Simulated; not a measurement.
# BN: relaxation

Aim: relax the structure. Runs: cell and atoms relaxed (PAW).

The COD entry's cell or inner coordinates are ideal or old and differ from later refinements, so a difference from it is no clean test against experiment.

Method: DFT PBEsol, frozen-core PAW, scalar-relativistic unless said.

2 further runs of the same task are left out: 2 set aside as unsound or not needed.

### 1 The structure to begin with

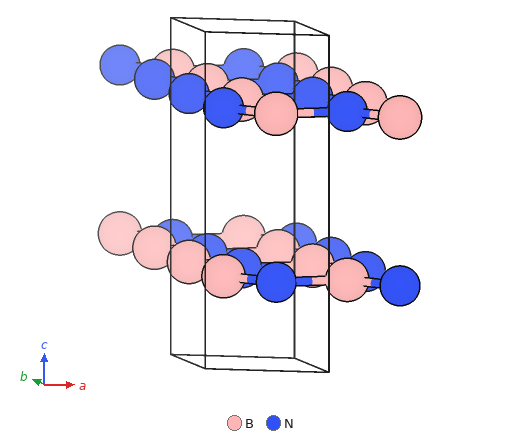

Start, viewed slightly off an axis; boron pink, nitrogen blue. 2×4×1 cells are drawn.

Coordinates:

```cif
data_structure
_symmetry_space_group_name_H-M 'P6_3/mmc'
_symmetry_Int_Tables_number 194
_cell_length_a 2.4982
_cell_length_b 2.4982
_cell_length_c 6.6357
_cell_angle_alpha 90.000
_cell_angle_beta 90.000
_cell_angle_gamma 120.000
_cell_volume 35.87
loop_
_atom_site_label
_atom_site_type_symbol
_atom_site_symmetry_multiplicity
_atom_site_Wyckoff_symbol
_atom_site_fract_x
_atom_site_fract_y
_atom_site_fract_z
_atom_site_occupancy
B1 B 2 c 0.33333 0.66667 0.25000 1
N1 N 2 d 0.33333 0.66667 0.75000 1
```

Cartesian axes are those of the input's lattice vectors. The structure goes back to a database entry.

### 2 Cell and atoms relaxed, PAW

input.yaml

```yaml
crystal:
  lattice:
    - [2.49824000002, 0.0, 0.0]
    - [-1.24912000001, 2.16353930477, 0.0]
    - [0.0, 0.0, 6.6357]
  atoms:
    - { symbol: B, position: [0.333333333333, 0.666666666667, 0.25] }
    - { symbol: B, position: [0.666666666667, 0.333333333333, 0.75] }
    - { symbol: "N", position: [0.333333333333, 0.666666666667, 0.75] }
    - { symbol: "N", position: [0.666666666667, 0.333333333333, 0.25] }
kpoints:
  mp_grid: { grid: [14, 14, 6] }
scf:
  occupations: { method: fermi_dirac, width: 0.1 }
hamiltonian:
  xc: pbesol
  pseudopotentials: { kind: paw }
relax:
  f_tol: 0.002
  max_steps: 80
  cell: {}
output:
  forces: true
  stress: true
```

On the command line:

```console
$ dft run input.yaml --threads 2 --pin off --max-ram 6144MiB --backend cpu --events-out ev --progress --plain --runs-dir out
```

Standard output (excerpt; [...] marks lines left out):

```text
[...]
Pseudopotentials: kind: paw
Pseudopotential: B, paw, valence charge 3, recommended cutoff 420 eV (normal), B.paw
Pseudopotential: N, paw, valence charge 5, recommended cutoff 420 eV (normal), N.paw
Functional definition: PBEsol
[...]
Crystal: 4 atoms, lattice volume = 35.866 Å³
Basis set: ecut = 420 eV, 689 PW (Γ), exchange–correlation on 36×36×90 points (8 copies of the dense FFT grid, shifted against one another)
Bands: 12, of which v1, the nominal top of the filled ones, is band 8 counted from 1 (7 counted from 0)
Symmetry: 24 space group operations
Space group: P63/mmc (ITA 194), of the structure as read, at distance tolerance 3.3e-5 Å
k-points: 96 of 1176
[...]
SCF iter   1: F=—  HF=-1067.558196 eV  |F-HF|=—  |Δ(HF+E_count)|=         —  Δρ=8.58e-3  dr2=2.39e-2  ethr=1.77e-3  ⟨swp⟩=6.5  Hψ=6929  notcnv=0
[...]
relax step   1: F+E_penalty+E_count = -1067.55192437 eV  Δ(F+E_penalty+E_count) = +0.000e0 eV  max|allowed force component| = 2.966e-16 eV/Å  Δτ_max = 0.0000 Å  P = +2.150 GPa  Ω = 35.866 Å³  (6 SCF iters, dr2 threshold 1.00e-7 eV, accepted)
[...]
relax step   5: F+E_penalty+E_count = -1067.55620925 eV  Δ(F+E_penalty+E_count) = +1.067e-3 eV  max|allowed force component| = 5.921e-16 eV/Å  Δτ_max = 0.0000 Å  P = +0.000 GPa  Ω = 37.399 Å³  energy of the carried Pulay correction = -1.791e-3 eV  (5 SCF iters, dr2 threshold 4.00e-7 eV, accepted)
[...]
relax step   6: F+E_penalty+E_count = -1067.55532716 eV  Δ(F+E_penalty+E_count) = +8.821e-4 eV  max|allowed force component| = 7.263e-16 eV/Å  Δτ_max = 0.0000 Å  P = -0.019 GPa  Ω = 37.622 Å³  energy of the carried Pulay correction = -2.784e-3 eV  (5 SCF iters, dr2 threshold 5.62e-8 eV, accepted)
[...]
SCF iter   1: F=—  HF=-1067.558450 eV  |F-HF|=—  |Δ(HF+E_count)|=         —  Δρ=1.53e-4  dr2=1.17e-6  ethr=1.42e-7  ⟨swp⟩=3.2  Hψ=10009  notcnv=0
```

### 3 The output, continued: cell and atoms relaxed by PAW

Output, continued:

```text
preconditioner: auto → none  [insulator: Δε(μ)=4.224 eV  Ē_g=15.645 eV  σ=0.100 eV  W_gap=1.00  n_scr=4 (ndim 8)  ℏωp=24.2 eV  f_vac=0.032  D(μ)=0.00/eV (n_scr^D=0)  ε∞_Penn≈3.4]
SCF iter   2: F=—  HF=-1067.558483 eV  |F-HF|=—  |Δ(HF+E_count)|=   3.31e-5  Δρ=7.40e-5  dr2=2.74e-7  ethr=7.33e-9  ⟨swp⟩=2.0  Hψ=1779  notcnv=0
SCF iter   3: F=—  HF=-1067.558485 eV  |F-HF|=—  |Δ(HF+E_count)|=   1.84e-6  Δρ=2.41e-5  dr2=7.36e-8  ethr=1.71e-9  ⟨swp⟩=2.0  Hψ=1898  notcnv=0
SCF iter   4: F=—  HF=-1067.558485 eV  |F-HF|=—  |Δ(HF+E_count)|=   1.31e-7  Δρ=2.73e-6  dr2=6.96e-10  ethr=4.60e-10  ⟨swp⟩=2.0  Hψ=1920  notcnv=0
SCF iter   5: F=-1067.558485 eV  HF=-1067.558485 eV  |F-HF|=6.59e-12  |Δ(HF+E_count)|=   2.26e-9  Δρ=2.18e-7  dr2=1.01e-11  ethr=1.00e-12  ⟨swp⟩=3.1  Hψ=4849  notcnv=0
SCF 7 converged in 5 iterations: F = -1067.558485 eV  dr2 = 1.01e-11
relax step   7: F+E_penalty+E_count = -1067.55848541 eV  Δ(F+E_penalty+E_count) = -3.158e-3 eV  max|allowed force component| = 7.401e-16 eV/Å  Δτ_max = 0.0000 Å  P = +0.039 GPa  Ω = 37.622 Å³  stress off target by 1.79e-1 GPa  SCF on the basis re-selected at this cell (its energy is not comparable with the rows above)  (5 SCF iters)
basis re-selected at this cell: Δ(F+E_penalty+E_count) = -3.158e-3 eV, ΔP = +0.058 GPa vs the last step (what re-selecting the basis moved, of the pressure what is left beyond the Pulay correction that the steps carried, after the strain that the cell walked since its last selection, with what the two solves' SCF thresholds leave and, on support functions, any second-order correction that the steps lacked; it is no measure of the basis error at this ecutwfc). This SCF's stress stands 1.79e-1 GPa from its target on what of the cell is left free (relax.cell.stress_tol is 5.00e-2 GPa) and its largest allowed force component is 7.40e-16 eV/Å (relax.f_tol is 2.00e-3 eV/Å): not within both, so this SCF does not close the relaxation
Crystal: 4 atoms, lattice volume = 37.866 Å³
iter 1 solved again at ethr=2.57e-6 eV; its pass at ethr=3.10e-3 eV (dr2=4.12e-4 eV) is discarded
SCF iter   1: F=—  HF=-1067.557649 eV  |F-HF|=—  |Δ(HF+E_count)|=         —  Δρ=7.33e-4  dr2=2.90e-4  ethr=2.57e-6  ⟨swp⟩=2.1  Hψ=8492  notcnv=0
preconditioner: auto → none  [insulator: Δε(μ)=4.233 eV  Ē_g=15.629 eV  σ=0.100 eV  W_gap=1.00  n_scr=4 (ndim 8)  ℏωp=24.1 eV  f_vac=0.039  D(μ)=0.00/eV (n_scr^D=0)  ε∞_Penn≈3.4]
SCF iter   2: F=—  HF=-1067.557605 eV  |F-HF|=—  |Δ(HF+E_count)|=   4.46e-5  Δρ=3.94e-4  dr2=4.01e-5  ethr=1.81e-6  ⟨swp⟩=2.0  Hψ=1719  notcnv=0
SCF iter   3: F=—  HF=-1067.557634 eV  |F-HF|=—  |Δ(HF+E_count)|=   2.87e-5  Δρ=1.38e-4  dr2=6.89e-6  ethr=2.50e-7  ⟨swp⟩=2.6  Hψ=2024  notcnv=0
SCF iter   4: F=—  HF=-1067.557636 eV  |F-HF|=—  |Δ(HF+E_count)|=   2.21e-6  Δρ=3.23e-5  dr2=1.87e-7  ethr=4.31e-8  ⟨swp⟩=2.9  Hψ=1986  notcnv=0
SCF iter   5: F=-1067.557636 eV  HF=-1067.557636 eV  |F-HF|=3.14e-10  |Δ(HF+E_count)|=   2.12e-7  Δρ=2.43e-6  dr2=1.71e-9  ethr=4.98e-10  ⟨swp⟩=4.0  Hψ=3839  notcnv=0
SCF 8 converged in 5 iterations: F = -1067.557636 eV  dr2 = 1.71e-9
relax step   8: F+E_penalty+E_count = -1067.55763597 eV  Δ(F+E_penalty+E_count) = +8.494e-4 eV  max|allowed force component| = 1.480e-16 eV/Å  Δτ_max = 0.0000 Å  P = +0.022 GPa  Ω = 37.866 Å³  energy of the carried Pulay correction = -1.026e-3 eV  (5 SCF iters, dr2 threshold 7.97e-8 eV, accepted)
Crystal: 4 atoms, lattice volume = 37.962 Å³
iter 1 solved again at ethr=3.95e-7 eV; its pass at ethr=3.10e-3 eV (dr2=6.33e-5 eV) is discarded
SCF iter   1: F=—  HF=-1067.557220 eV  |F-HF|=—  |Δ(HF+E_count)|=         —  Δρ=2.89e-4  dr2=4.58e-5  ethr=3.95e-7  ⟨swp⟩=2.0  Hψ=8313  notcnv=0
preconditioner: auto → none  [insulator: Δε(μ)=4.240 eV  Ē_g=15.627 eV  σ=0.100 eV  W_gap=1.00  n_scr=4 (ndim 8)  ℏωp=24.1 eV  f_vac=0.039  D(μ)=0.00/eV (n_scr^D=0)  ε∞_Penn≈3.4]
SCF iter   2: F=—  HF=-1067.557237 eV  |F-HF|=—  |Δ(HF+E_count)|=   1.77e-5  Δρ=1.54e-4  dr2=6.23e-6  ethr=2.86e-7  ⟨swp⟩=2.0  Hψ=1726  notcnv=0
SCF iter   3: F=—  HF=-1067.557239 eV  |F-HF|=—  |Δ(HF+E_count)|=   1.57e-6  Δρ=5.34e-5  dr2=1.06e-6  ethr=3.89e-8  ⟨swp⟩=2.5  Hψ=1998  notcnv=0
SCF iter   4: F=—  HF=-1067.557238 eV  |F-HF|=—  |Δ(HF+E_count)|=   1.20e-6  Δρ=1.28e-5  dr2=2.95e-8  ethr=6.59e-9  ⟨swp⟩=2.9  Hψ=1970  notcnv=0
SCF iter   5: F=—  HF=-1067.557238 eV  |F-HF|=—  |Δ(HF+E_count)|=   3.35e-8  Δρ=9.50e-7  dr2=2.63e-10  ethr=1.84e-10  ⟨swp⟩=2.8  Hψ=1916  notcnv=0
SCF iter   6: F=-1067.557238 eV  HF=-1067.557238 eV  |F-HF|=2.27e-13  |Δ(HF+E_count)|=  6.14e-11  Δρ=1.59e-7  dr2=5.78e-12  ethr=1.00e-12  ⟨swp⟩=4.6  Hψ=4019  notcnv=0
SCF 9 converged in 6 iterations: F = -1067.557238 eV  dr2 = 5.78e-12
relax step   9: F+E_penalty+E_count = -1067.55723781 eV  Δ(F+E_penalty+E_count) = +3.982e-4 eV  max|allowed force component| = 2.961e-16 eV/Å  Δτ_max = 0.0000 Å  P = +0.003 GPa  Ω = 37.962 Å³  energy of the carried Pulay correction = -1.439e-3 eV  (6 SCF iters, accepted)
iter 1 solved again at ethr=1.34e-7 eV; its pass at ethr=3.10e-3 eV (dr2=2.14e-5 eV) is discarded
SCF iter   1: F=—  HF=-1067.558714 eV  |F-HF|=—  |Δ(HF+E_count)|=         —  Δρ=7.68e-5  dr2=2.79e-7  ethr=1.34e-7  ⟨swp⟩=3.2  Hψ=10019  notcnv=0
preconditioner: auto → none  [insulator: Δε(μ)=4.242 eV  Ē_g=15.629 eV  σ=0.100 eV  W_gap=1.00  n_scr=4 (ndim 8)  ℏωp=24.1 eV  f_vac=0.036  D(μ)=0.00/eV (n_scr^D=0)  ε∞_Penn≈3.4]
SCF iter   2: F=—  HF=-1067.558742 eV  |F-HF|=—  |Δ(HF+E_count)|=   2.79e-5  Δρ=3.72e-5  dr2=6.33e-8  ethr=1.74e-9  ⟨swp⟩=2.0  Hψ=1859  notcnv=0
SCF iter   3: F=—  HF=-1067.558743 eV  |F-HF|=—  |Δ(HF+E_count)|=   6.75e-7  Δρ=1.09e-5  dr2=1.83e-8  ethr=3.96e-10  ⟨swp⟩=2.0  Hψ=1904  notcnv=0
SCF iter   4: F=—  HF=-1067.558743 eV  |F-HF|=—  |Δ(HF+E_count)|=   3.09e-8  Δρ=1.38e-6  dr2=1.80e-10  ethr=1.15e-10  ⟨swp⟩=2.0  Hψ=1901  notcnv=0
SCF iter   5: F=-1067.558743 eV  HF=-1067.558743 eV  |F-HF|=2.27e-13  |Δ(HF+E_count)|=  6.99e-10  Δρ=1.60e-7  dr2=6.82e-12  ethr=1.00e-12  ⟨swp⟩=4.3  Hψ=3895  notcnv=0
SCF 10 converged in 5 iterations: F = -1067.558743 eV  dr2 = 6.82e-12
relax step  10: F+E_penalty+E_count = -1067.55874306 eV  Δ(F+E_penalty+E_count) = -1.505e-3 eV  max|allowed force component| = 4.452e-16 eV/Å  Δτ_max = 0.0000 Å  P = +0.020 GPa  Ω = 37.962 Å³  stress off target by 7.47e-2 GPa  SCF on the basis re-selected at this cell (its energy is not comparable with the rows above)  (5 SCF iters)
basis re-selected at this cell: Δ(F+E_penalty+E_count) = -1.505e-3 eV, ΔP = +0.018 GPa vs the last step (what re-selecting the basis moved, of the pressure what is left beyond the Pulay correction that the steps carried, after the strain that the cell walked since its last selection, with what the two solves' SCF thresholds leave and, on support functions, any second-order correction that the steps lacked; it is no measure of the basis error at this ecutwfc). This SCF's stress stands 7.47e-2 GPa from its target on what of the cell is left free (relax.cell.stress_tol is 5.00e-2 GPa) and its largest allowed force component is 4.45e-16 eV/Å (relax.f_tol is 2.00e-3 eV/Å): not within both, so this SCF does not close the relaxation
Crystal: 4 atoms, lattice volume = 38.108 Å³
Basis set: ecut = 420 eV, 761 PW (Γ), exchange–correlation on 36×36×96 points (8 copies of the dense FFT grid, shifted against one another)
iter 1 solved again at ethr=9.02e-7 eV; its pass at ethr=3.10e-3 eV (dr2=1.44e-4 eV) is discarded
SCF iter   1: F=—  HF=-1067.558169 eV  |F-HF|=—  |Δ(HF+E_count)|=         —  Δρ=4.35e-4  dr2=1.04e-4  ethr=9.02e-7  ⟨swp⟩=2.0  Hψ=8362  notcnv=0
preconditioner: auto → none  [insulator: Δε(μ)=4.246 eV  Ē_g=15.620 eV  σ=0.100 eV  W_gap=1.00  n_scr=4 (ndim 8)  ℏωp=24.1 eV  f_vac=0.042  D(μ)=0.00/eV (n_scr^D=0)  ε∞_Penn≈3.4]
SCF iter   2: F=—  HF=-1067.558152 eV  |F-HF|=—  |Δ(HF+E_count)|=   1.65e-5  Δρ=2.33e-4  dr2=1.41e-5  ethr=6.50e-7  ⟨swp⟩=2.0  Hψ=1722  notcnv=0
SCF iter   3: F=—  HF=-1067.558176 eV  |F-HF|=—  |Δ(HF+E_count)|=   2.35e-5  Δρ=8.07e-5  dr2=2.41e-6  ethr=8.84e-8  ⟨swp⟩=2.5  Hψ=1993  notcnv=0
SCF iter   4: F=—  HF=-1067.558177 eV  |F-HF|=—  |Δ(HF+E_count)|=   9.17e-7  Δρ=1.92e-5  dr2=6.64e-8  ethr=1.50e-8  ⟨swp⟩=2.9  Hψ=1965  notcnv=0
SCF iter   5: F=-1067.558177 eV  HF=-1067.558177 eV  |F-HF|=7.59e-11  |Δ(HF+E_count)|=   7.58e-8  Δρ=1.39e-6  dr2=5.55e-10  ethr=8.73e-11  ⟨swp⟩=4.2  Hψ=3865  notcnv=0
SCF 11 converged in 5 iterations: F = -1067.558177 eV  dr2 = 5.55e-10
relax step  11: F+E_penalty+E_count = -1067.55817691 eV  Δ(F+E_penalty+E_count) = +5.662e-4 eV  max|allowed force component| = 7.425e-16 eV/Å  Δτ_max = 0.0000 Å  P = +0.001 GPa  Ω = 38.108 Å³  energy of the carried Pulay correction = -6.030e-4 eV  (5 SCF iters, dr2 threshold 1.40e-8 eV, accepted)
iter 1 solved again at ethr=1.29e-7 eV; its pass at ethr=3.10e-3 eV (dr2=2.06e-5 eV) is discarded
SCF iter   1: F=—  HF=-1067.558836 eV  |F-HF|=—  |Δ(HF+E_count)|=         —  Δρ=3.58e-5  dr2=6.01e-8  ethr=1.29e-7  ⟨swp⟩=3.2  Hψ=9997  notcnv=0
preconditioner: auto → none  [insulator: Δε(μ)=4.249 eV  Ē_g=15.623 eV  σ=0.100 eV  W_gap=1.00  n_scr=4 (ndim 8)  ℏωp=24.1 eV  f_vac=0.041  D(μ)=0.00/eV (n_scr^D=0)  ε∞_Penn≈3.4]
SCF iter   2: F=—  HF=-1067.558860 eV  |F-HF|=—  |Δ(HF+E_count)|=   2.41e-5  Δρ=1.72e-5  dr2=1.26e-8  ethr=3.75e-10  ⟨swp⟩=2.0  Hψ=1920  notcnv=0
SCF iter   3: F=—  HF=-1067.558860 eV  |F-HF|=—  |Δ(HF+E_count)|=   2.31e-7  Δρ=5.05e-6  dr2=3.06e-9  ethr=7.88e-11  ⟨swp⟩=2.0  Hψ=1791  notcnv=0
SCF iter   4: F=—  HF=-1067.558860 eV  |F-HF|=—  |Δ(HF+E_count)|=   1.38e-8  Δρ=6.30e-7  dr2=4.05e-11  ethr=1.00e-12  ⟨swp⟩=3.6  Hψ=5163  notcnv=0
SCF iter   5: F=-1067.558860 eV  HF=-1067.558860 eV  |F-HF|=0.00e0  |Δ(HF+E_count)|=  1.63e-10  Δρ=9.73e-8  dr2=2.60e-12  ethr=1.00e-12  ⟨swp⟩=4.1  Hψ=3851  notcnv=0
SCF 12 converged in 5 iterations: F = -1067.558860 eV  dr2 = 2.60e-12
relax step  12: F+E_penalty+E_count = -1067.55886022 eV  Δ(F+E_penalty+E_count) = -6.833e-4 eV  max|allowed force component| = 7.968e-16 eV/Å  Δτ_max = 0.0000 Å  P = +0.008 GPa  Ω = 38.108 Å³  stress off target by 3.71e-2 GPa  SCF on the basis re-selected at this cell (its energy is not comparable with the rows above)  (5 SCF iters)
basis re-selected at this cell: Δ(F+E_penalty+E_count) = -6.833e-4 eV, ΔP = +0.008 GPa vs the last step (what re-selecting the basis moved, of the pressure what is left beyond the Pulay correction that the steps carried, after the strain that the cell walked since its last selection, with what the two solves' SCF thresholds leave and, on support functions, any second-order correction that the steps lacked; it is no measure of the basis error at this ecutwfc). This SCF's stress stands 3.71e-2 GPa from its target on what of the cell is left free (relax.cell.stress_tol is 5.00e-2 GPa) and its largest allowed force component is 7.97e-16 eV/Å (relax.f_tol is 2.00e-3 eV/Å): within both
SCF converged after 5 iterations
Free energy (F): -1067.558860 eV
Harris-Foulkes:  -1067.558860 eV  (|F-HF|=0.00e0)
Internal energy: -1067.558860 eV  (E = F + TS)
E sigma→0 (E₀):  -1067.558860 eV
Fermi energy:    6.285525 eV
--- Per-component energies (eV) ---
  E_band       = -48.245993
  E_kinetic    = 365.378316
  E_local      = -748.405423  (includes V_loc(G=0)·N_el)
  E_nonlocal   = 115.979513
  E_hartree    = 245.974414
  E_xc         = -182.343987
  E_vxc        = -227.207928  (∫ρ·V_xc dr)
  E_paw        = -397.849524  (= ΣΔE_a)
  E_vpaw       = -45.939464  (= ΣTr[D̂ρ^β])
  E_aug_tail   = 0.000196  (compensation charges beyond the density's cutoff)
  E_ewald      = -466.377986
  E_core_change = 0.085620  (= ΣΔE_core)
  E_smearing   = -0.000000  (= −TS)
  E_closure    = 0.000000  (closes the sum)
  Σ components = -1067.558860   (vs F -1067.558860, Δ=0.00e0)
--- Forces (eV/Å), atoms counted from 1 ---
  atom   1  B     -0.00000000     0.00000000    -0.00000000
  atom   2  B     -0.00000000    -0.00000000     0.00000000
  atom   3  N     -0.00000000     0.00000000    -0.00000000
  atom   4  N      0.00000000    -0.00000000     0.00000000
  max |Σ_I F_I| component: 1.57e-16 eV/Å
--- Stress (GPa, compression-positive) ---
       -0.006253       0.000000       0.000000
       -0.000000      -0.006253      -0.000000
        0.000000      -0.000000       0.037112
  P = ⅓ Tr σ = 0.0082 GPa (0.082 kbar)
--- Relaxed structure (8 steps of the walk, 8 accepted, 4 SCFs on fresh bases) ---
  F+E_penalty+E_count = -1067.55886022 eV   max|allowed force component| = 7.968e-16 eV/Å   (the final SCF, on the basis selected at the relaxed cell)
  cell:  # Å, volume = 38.1084 Å³
    - [2.5043517174219523, 0.0, 0.0]
    - [-1.2521758587109761, 2.1688322072985984, 0.0]
    - [0.0, 0.0, 7.016153126560097]
  atoms:
    - { symbol: B, position: [0.33333333333333337, 0.6666666666666667, 0.25] }
    - { symbol: B, position: [0.6666666666666667, 0.33333333333333337, 0.75] }
    - { symbol: N, position: [0.33333333333333337, 0.6666666666666667, 0.75] }
    - { symbol: N, position: [0.6666666666666667, 0.33333333333333337, 0.25] }
```

It took 15 s on 2 threads of Arm Neoverse V1, shared host; peak memory 0.33 GiB.

The steps of the relaxation:

```csv
step,energy from step 1 (eV/cell),largest force component (eV/Å),pressure (GPa),volume (Å³)
1,0.0000,0.0000,2.15,35.87
2,-0.0006,0.0000,0.65,36.67
3,0.0003,0.0000,0.02,36.98
4,-0.0054,0.0000,0.25,36.98
5,-0.0043,0.0000,0.00,37.40
6,-0.0034,0.0000,-0.02,37.62
7,-0.0066,0.0000,0.04,37.62
8,-0.0057,0.0000,0.02,37.87
9,-0.0053,0.0000,0.00,37.96
10,-0.0068,0.0000,0.02,37.96
11,-0.0063,0.0000,0.00,38.11
12,-0.0069,0.0000,0.01,38.11
```

Step 1 is the start. Steps 4, 7, 10, 12 repeat the geometry before on a plane-wave basis chosen anew for that cell, so the energy can jump there without any move; the table keeps such jumps.

| input's cell | before | after | change |
| --- | --- | --- | --- |
| a (Å) | 2.498 | 2.504 | +0.2 % |
| b (Å) | 2.498 | 2.504 | +0.2 % |
| c (Å) | 6.636 | 7.016 | +5.7 % |
| volume (Å³/atom) | 8.97 | 9.53 | +6.3 % |

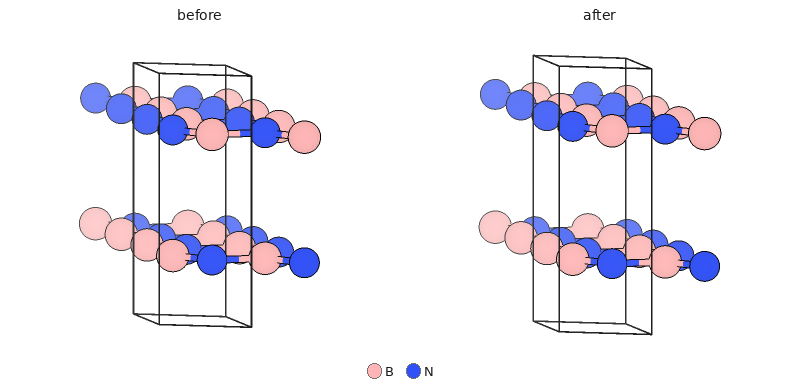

Before and after, at one scale.

### 4 Summary of results

| quantity | value |
| --- | --- |
| cell | a = 2.504 Å, b = 2.504 Å, c = 7.016 Å, α = 90.00°, β = 90.00°, γ = 120.00° |
| volume | 9.527 Å³/atom |

What this shows: The volume changes by +6.3 %. Cautions: frozen-core PAW files fitted under PBE, their cores solved anew for the functional of the run; no dispersion correction, so the spacing and stiffness between layers or molecules are poor; the listed cell is idealised, measured hot or off later refinements.
